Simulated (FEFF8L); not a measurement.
# Cu: extended fine structure at the K edge

Copper (Cu), cubic, space group Fm3̄m (No. 225), a = 3.615 Å. The EXAFS of the Cu atoms was computed with FEFF from the structure: scattering paths within 5.3 Å, amplitude factor 1. Left: the oscillations, weighted by k². Right: the size of their Fourier transform over k from 3 to 14.5 1/Å. Ticks at the foot mark the neighbours' distances.

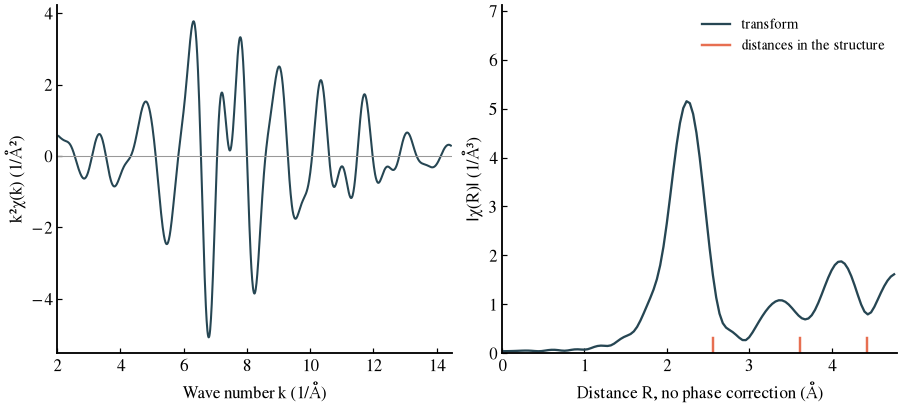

The transform's highest peak stands at 2.25 Å, 0.30 Å short of the nearest shell (12 Cu at 2.56 Å): without a phase correction peaks appear at too small a distance. Farther out follow six Cu at 3.62 Å and 24 Cu at 4.43 Å. The curves are for 300 K; the thermal damping follows a Debye model with 360 K, an assumed value. As all pairs share one Debye temperature, stiff bonds come out too soft and soft ones too stiff.

The run (FEFF8L, EXAFS paths, Cu, core hole full) took 13 s on 1 thread of Arm Neoverse N1, shared host.
